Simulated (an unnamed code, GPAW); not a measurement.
# Cost against accuracy in the optics of Ni2TeSe (model structure), part 2 of 2

Aim: to see which settings the spectrum of Ni2TeSe (model structure) depends on, and what each costs. The structure is a model built here, which may or may not match a known phase. It was built so: 1 of the 2 Te atoms of the cell replaced by Se in the P6_3/mmc structure of NiTe. The cell is first relaxed with the unnamed code.

GPAW 26.7.0; DFT, revPBE, plane-wave PAW (GPAW data sets), scalar-relativistic, RPA, optical limit.

So far. Step 3 (Ground state): There are states at the Fermi level within the smearing, so the occupations stay smeared and the carriers get a Drude term.

## Step 8: Local-field cutoff, 100 eV (continued)

The Im ε has structure finer than the step of the table below, so its rows give means over 1 eV, whole bins alone (the curve runs from 0.305 to 15.0 eV). Peaks (eV: height): base run 3.7: 14.4; local-field cutoff, 100 eV 3.7: 14.4.

The runs together. Im ε against photon energy; means over each step:

| photon energy (eV) | base run | local-field cutoff, 100 eV |
| --- | --- | --- |
| 1 | 50.3 | 50.3 |
| 2 | 8.67 | 8.73 |
| 3 | 8.18 | 8.14 |
| 4 | 9.84 | 9.82 |
| 5 | 4.57 | 4.57 |
| 6 | 4.57 | 4.55 |
| 7 | 5.63 | 5.59 |
| 8 | 3.41 | 3.40 |
| 9 | 3.14 | 3.12 |
| 10 | 2.79 | 2.78 |
| 11 | 2.60 | 2.61 |
| 12 | 1.65 | 1.67 |
| 13 | 1.47 | 1.48 |
| 14 | 1.20 | 1.22 |

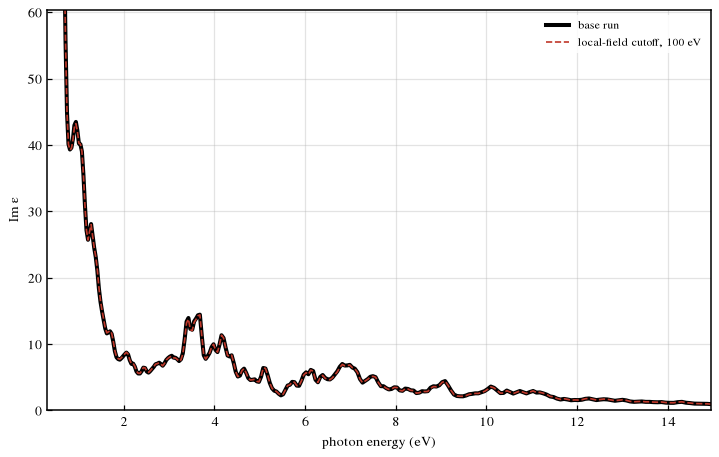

Im ε, plotted against photon energy.

## Step 9: Coarser mesh, 6×6×6

The spectrum is a sum over the zone, so the mesh is the first thing to converge.

This step: DFT, revPBE, plane-wave PAW (GPAW data sets), scalar-relativistic, bands at fixed density (GPAW 26.7.0).

nscf.py reads:

```python
from ase.dft.bandgap import bandgap
from gpaw import GPAW, FermiDirac

calc = GPAW('gs.gpw').fixed_density(kpts={'size': (6, 6, 6), 'gamma': True}, nbands=62, convergence={'bands': 56},
                                    occupations=FermiDirac(0.05), txt='nscf.txt')
print('gap (eV)', bandgap(calc, output=None)[0])
print('direct gap (eV)', bandgap(calc, direct=True, output=None)[0])
print('top band over the Fermi level (eV)', min(calc.get_eigenvalues(kpt=k)[55] for k in range(len(calc.get_ibz_k_points()))) - calc.get_fermi_level())
calc.write('full.gpw', mode='all')
```

On the command line:

```sh
$ OMP_NUM_THREADS=1 python nscf.py
```

Numbers of over 12 decimals in the logs are rounded to 6 here.

Log:

```text
Diagonalizing LCAO Hamiltonian
Converting LCAO to pw mode
convergence criteria:
- Maximum integral of absolute [eigenst]ate change: 4e-08 eV^2 / valence electron
maximum number of iterations: 150

SCF iterations
|iter     |      energy | eigst |  dens |  magmom |
|iter:   1||             | +3.13 |       |  +0.0002|
|iter:   2||             | +2.21 |       |  +0.0002|
|iter:   3||             | +1.25 |       |  +0.0002|
[...]
|iter:  13||             | -6.76 |       |  +0.0002|
|iter:  14||             | -7.31 |       |  +0.0002|
|iter:  15||             | -7.72c|       |  +0.0002|
SCF steps: 15
  __  _  _
 | _ |_)|_||  |
 |__||  | ||/\| - 26.7.0

Versions:
  Python: 3.12.14
  ASE:    3.29.0
  Numpy:  2.5.5
  Scipy:  1.18.1
  Libxc:  7.0.0

Input parameters:
  mode=PW(ecut=400.0),
  convergence={'bands': 56},
  gpts=array([20, 20, 25]),
  kpts=MonkhorstPack(size=(6, 6, 6), gamma=True),
  maxiter=150,
  nbands=62,
  occupations=Occupations(name='fermi-dirac', width=0.05, fixmagmom=False),
  parallel={},
  xc=XC(name='revPBE')

--- standard output ---
gap (eV) 0.0
direct gap (eV) 0.0
top band over the Fermi level (eV) 26.187644
```

## Step 10: Dielectric function on the coarser mesh, 6×6×6

This step: DFT, revPBE, plane-wave PAW (GPAW data sets), scalar-relativistic, RPA, optical limit (GPAW 26.7.0).

df.py reads:

```python
from gpaw.response.df import DielectricFunction

df = DielectricFunction('full.gpw', frequencies={'type': 'nonlinear', 'domega0': 0.03, 'omega2': 8},
                        ecut=50,
                        eta=0.05,
                        nbands=56,
                        rate=0.1,
                        txt='df.txt')
for direction in ['x']:
    df.get_dielectric_function(xc='RPA', direction=direction, filename=f'df_{direction}.csv')
```

On the command line:

```sh
$ OMP_NUM_THREADS=1 python df.py
```

Log:

```text
Using integrator: PointIntegrator
NonLinearFrequencyDescriptor(from 0.000 to 93.938 eV, 535 points)
Nonperiodic BCs:  [False False False]
Using integrator: PointIntegrator
NonLinearFrequencyDescriptor(from 0.000 to 93.938 eV, 535 points)
Nonperiodic BCs:  [False False False]
Using integrator: PointIntegrator

Calculating chi0 body with:
    Ground state adapter containing:
    Number of spins: 2
    Number of kpoints: 216
    Number of irreducible kpoints: 68
    Number of completely occupied states: 18
    Number of partially occupied states: 24

[...]
Integral kind: spectral function wings

Calculating drude chi0 with:
    Number of frequency points:535
    Plasma frequency decay rate: 0.1 eV

    Ground state adapter containing:
    Number of spins: 2
    Number of kpoints: 216
    Number of irreducible kpoints: 68
    Number of completely occupied states: 18
    Number of partially occupied states: 24

Symmetries of q_c:
    Direct symmetries (Uq -> q): 2
    Indirect symmetries (TUq -> q): 2
In total 4 allowed symmetries.

68 groups of equivalent kpoints. 68.518519% reduction.

Integral kind: intraband
Plasma frequency:
[[4.78+0.j   0.  -0.05j 0.  +0.04j]
 [0.  -0.05j 4.78+0.j   0.03-0.j  ]
 [0.  +0.04j 0.03-0.j   5.9 +0.j  ]]
```

The sum runs over mesh points 0.31 Å⁻¹ apart with no interpolation, so peaks are partly noise of the mesh, and the Drude plasma energy, a sum over the Fermi surface, isn't converged.

The Im ε has structure finer than the step of the table below, so its rows give means over 1 eV, whole bins alone (the curve runs from 0.305 to 15.0 eV). Peaks (eV: height): base run 0.9: 50.0.

The runs together. The Im ε by photon energy; means over each step:

| photon energy (eV) | base run | dielectric function on the coarser mesh, 6×6×6 |
| --- | --- | --- |
| 1 | 45.4 | 43.3 |
| 2 | 15.1 | 14.2 |
| 3 | 8.50 | 9.06 |
| 4 | 9.00 | 8.99 |
| 5 | 6.82 | 6.69 |
| 6 | 3.96 | 3.99 |
| 7 | 5.32 | 5.56 |
| 8 | 6.12 | 5.75 |
| 9 | 3.28 | 3.13 |
| 10 | 2.72 | 3.04 |
| 11 | 2.06 | 2.13 |
| 12 | 1.49 | 1.36 |
| 13 | 1.17 | 1.13 |
| 14 | 1.10 | 1.11 |

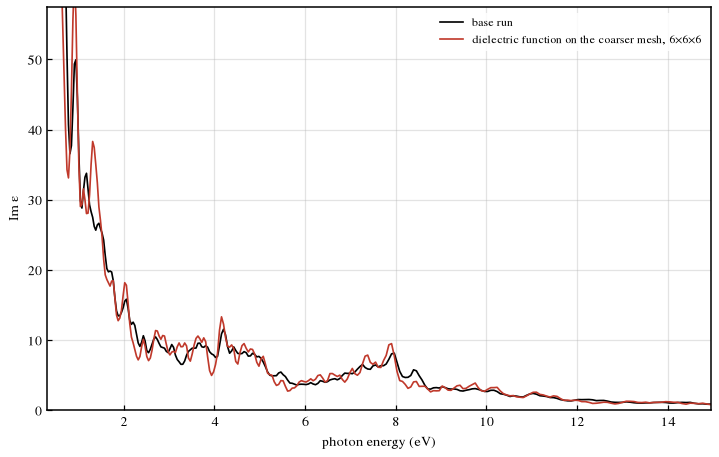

Im ε, plotted against photon energy.

## Step 11: What came out

**Reading.** The carriers' damping of 0.1 eV is typed, not computed; it shapes the response at the lowest energies. Spin-orbit coupling is left out although heavy atoms are present. The magnetic state comes from one start and need not be the lowest. In this version of GPAW the matrix elements of the optical limit are incomplete, which can lower ε − 1 by up to a tenth where first-row anions or d states rule, and shift it by more in d metals. GPAW's carrier term has the form −ωp²/(ω + i·rate)², which damps like twice the rate and fails at low energy, so the curves leave the lowest energies out. In the base run the sum runs over mesh points 0.20 Å⁻¹ apart with no interpolation, so peaks are partly noise of the mesh, and the Drude plasma energy, a sum over the Fermi surface, isn't converged.

[Machine, clock and banner lines and Python warnings are left out of the logs.]

[Logs are printed without paths, hosts, clocks, repeated set-up lines and the standing remarks that a program may print on its own settings, such as how far it seeks lower states.]

[Hosts, paths, dates, database ids (printed as entryN), source tags and the programs' standing remarks are cut or masked in the printed files.]
